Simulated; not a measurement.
# Relaxation around Pb on the Ga site in GaP

Pb on the Ga site in GaP, a crystal with space group F4̄3m: charge state +1, in a supercell of 54 atoms whose total spin moment was set to 2 μB. The atoms were relaxed with r²SCAN.

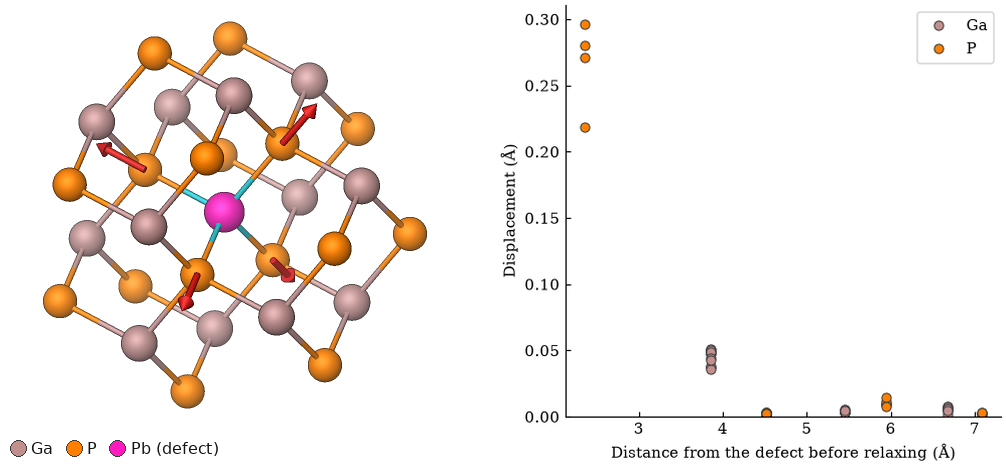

Left: the surroundings of the defect before relaxing, with arrows 5 times as long as the displacements. Right: how far each other atom moves.

The nearest neighbours of the Pb atom are four P. Their distance from it grows from 2.36 to 2.63 Å on average. The largest displacement of another atom is 0.30 Å; beyond 5.8 Å, half the shortest distance between a defect and its periodic image, no atom moves by more than 0.02 Å.

Cost of the run (relaxation of atoms, r2SCAN, spin-polarised, Ga26P27Pb, 54 atoms, charge +1, k-mesh 2×2×2, cutoff 500 eV): 28 min of wall time on 4 threads of Arm Neoverse V1, shared host.
